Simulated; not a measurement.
# Energy of Cs along an even scaling of the cell

System: Cs (Im-3m, 1 atom in the cell).
Method: Kohn-Sham DFT of a periodic cell, LDA, all-electron LAPW, scalar-relativistic, no spin polarisation.

The 7 runs differ only in the geometry, by an even scaling of the cell at fixed fractional positions. The structure derives from a Materials Project entry.

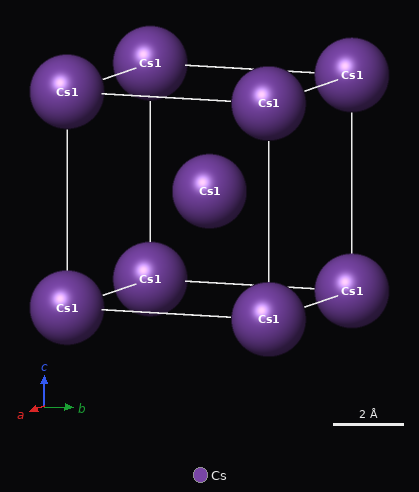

Figure 1. The structure of run 4 (spheres-only view of the cell 2 times as large as that of the calculation, set on its symmetry axes, seen slightly off an axis; atoms are numbered from 1 in the order of the input). An atom can appear more than once, as a periodic image.

### Input of run 4
```yaml
crystal:
  lattice:
    - [-3.1284650614, 3.1284650614, 3.1284650614]
    - [3.1284650614, -3.1284650614, 3.1284650614]
    - [3.1284650614, 3.1284650614, -3.1284650614]
  atoms:
    - { symbol: Cs, position: [0.0, 0.0, 0.0] }
kpoints:
  mp_grid: { grid: [6, 6, 6] }
scf:
  occupations: { method: fermi_dirac, width: 0.05 }
hamiltonian:
  xc: lda
  pseudopotentials: { kind: all_electron, lapw: { basis_error: 0.001 } }
output:
  forces: true
  stress: true
  eigenvalues: true
```

Command:
```bash
dft run input.yaml --threads 1 --pin off --max-ram 3072MiB --backend cpu --events-out ev --progress --plain --runs-dir out
```

Run 2 differs from it as follows:
```diff
-    - [-3.1284650614, 3.1284650614, 3.1284650614]
-    - [3.1284650614, -3.1284650614, 3.1284650614]
-    - [3.1284650614, 3.1284650614, -3.1284650614]
+    - [-3.0861833234, 3.0861833234, 3.0861833234]
+    - [3.0861833234, -3.0861833234, 3.0861833234]
+    - [3.0861833234, 3.0861833234, -3.0861833234]
```

### Results, with one run withheld

```tsv
run	volume per atom (Å³)	free energy per atom, from the lowest run given (meV)	pressure (GPa)
1	115.128	0.00	−0.32
2	117.578	?	?
3	120.027	10.70	−0.37
4	122.477	16.53	−0.39
5	124.926	22.67	−0.41
6	127.376	29.07	−0.43
7	129.825	35.70	−0.44
```

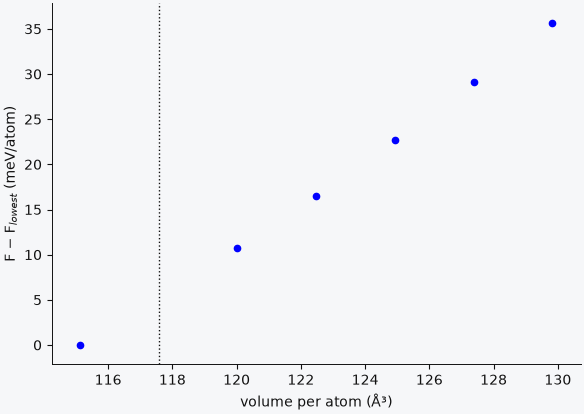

Figure 2. Free energy per atom of the runs given; the dotted line marks run 2.

Fit the runs given and predict run 2.

A cubic polynomial in V^(−2/3) (the Birch–Murnaghan form), fitted to the 6 runs given, misses them by at most 0.01 meV per atom. With x = V^(−2/3) − 0.04040 Å⁻², it reads F = 18.19 − 11331 x + 8.4381e+05 x² − 1.1579e+07 x³ (meV per atom). At run 2 it gives 5.17 meV per atom, and the run itself gives 5.17. The slope of the fit gives a pressure −dF/dV of −0.35 GPa there, and the run prints −0.35 GPa. The fit has no minimum inside this range.

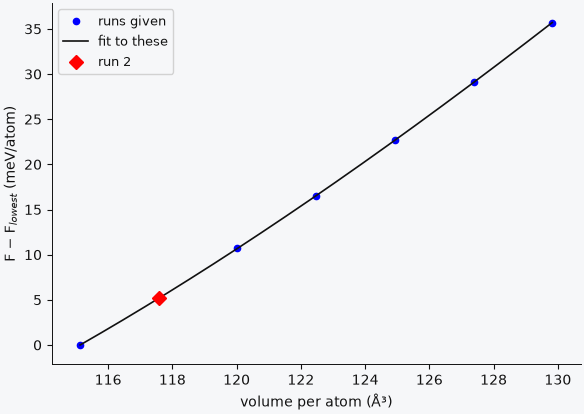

Figure 3. The fit and the withheld run.

### Output, shortened to warnings, some set-up lines, iterations and results (run 2)
```
Basis set: ecut = 43.91306004559448 eV, 79 PW (Γ), exchange–correlation at level 2
Symmetry: 48 space group operations
k-points: 16 of 216
Initial density: superposition of atomic densities (chi_scale 0.1, normalization cell)
[...]
SCF iter   1: F=—  HF=-211719.801025 eV  |F-HF|=—  |Δ(HF+E_count)|=         —  Δρ=7.22e-4  dr2=1.64e-3  ethr=8.59e-6  ⟨swp⟩=4.4  Hψ=1600  notcnv=0
SCF iter   2: F=—  HF=-211719.800828 eV  |F-HF|=—  |Δ(HF+E_count)|=   1.97e-4  Δρ=2.46e-4  dr2=1.55e-4  ethr=8.17e-7  ⟨swp⟩=2.0  Hψ=1176  notcnv=0
SCF iter   3: F=—  HF=-211719.800547 eV  |F-HF|=—  |Δ(HF+E_count)|=   2.81e-4  Δρ=2.25e-4  dr2=1.78e-4  ethr=8.17e-7  ⟨swp⟩=2.8  Hψ=744  notcnv=0
SCF iter   4: F=—  HF=-211719.800644 eV  |F-HF|=—  |Δ(HF+E_count)|=   9.72e-5  Δρ=1.30e-4  dr2=6.72e-5  ethr=8.17e-7  ⟨swp⟩=2.4  Hψ=739  notcnv=0
SCF iter   5: F=—  HF=-211719.800687 eV  |F-HF|=—  |Δ(HF+E_count)|=   4.29e-5  Δρ=5.33e-5  dr2=1.34e-5  ethr=3.54e-7  ⟨swp⟩=2.8  Hψ=743  notcnv=0
SCF iter   6: F=—  HF=-211719.800694 eV  |F-HF|=—  |Δ(HF+E_count)|=   6.96e-6  Δρ=1.38e-5  dr2=6.38e-7  ethr=7.03e-8  ⟨swp⟩=2.8  Hψ=744  notcnv=0
SCF iter   7: F=-211719.800694 eV  HF=-211719.800694 eV  |F-HF|=9.23e-9  |Δ(HF+E_count)|=   1.43e-7  Δρ=3.92e-6  dr2=4.19e-8  ethr=3.36e-9  ⟨swp⟩=2.6  Hψ=742  notcnv=0
SCF 1 converged in 7 iterations: F = -211719.800694 eV  dr2 = 4.19e-8
SCF converged after 7 iterations
Free energy (F): -211719.800694 eV
Harris-Foulkes:  -211719.800694 eV  (|F-HF|=9.23e-9)
Internal energy: -211719.782385 eV  (E = F + TS)
E sigma→0 (E₀):  -211719.791539 eV
Entropy (-TS):   -0.018309 eV (-18.309 meV/atom)
Fermi energy:    2.974669 eV
--- Per-component energies (eV) ---
  E_band       = -768.055846
  E_kinetic    = 225016.363564
  E_xc         = -5071.950620
  E_electrostatic = -431664.195328  (all electrons and nuclei)
  E_smearing   = -0.018309  (= −TS)
  E_closure    = 0.000000  (closes the sum)
  E_atoms      = -211718.842150  (free atoms, spherical and without spin; not in F)
  Σ components = -211719.800694   (vs F -211719.800694, Δ=0.00e0)
  Basis errors (estimates in eV, not in F): energy 2.5e-4 per atom: plane waves 2.5e-4 (1.3e-4 summed), levels above the bands 1.9e-29, relativity 1.4e-9, radial functions 3.9e-6, core shells 1.8e-9; eigenvalues (radial functions only) 2.8e-6; not estimated: angular momenta, meshes, grids; target …
--- Forces (eV/Å), atoms counted from 1 ---
  atom   1  Cs    -0.00000000    -0.00000000    -0.00000000
  max |Σ_I F_I| component: 2.41e-32 eV/Å
--- Stress (GPa, compression-positive) ---
       -0.349867       0.000000       0.000000
        0.000000      -0.349867       0.000000
        0.000000       0.000000      -0.349867
  P = ⅓ Tr σ = -0.3499 GPa (-3.499 kbar)
```

Time and hardware: 7 timed runs behind this (LDA single point) took 0.99 to 1.2 s of wall time each (median 1 s), on one thread of Arm Neoverse V1. The hosts were shared, and the program was a development build.
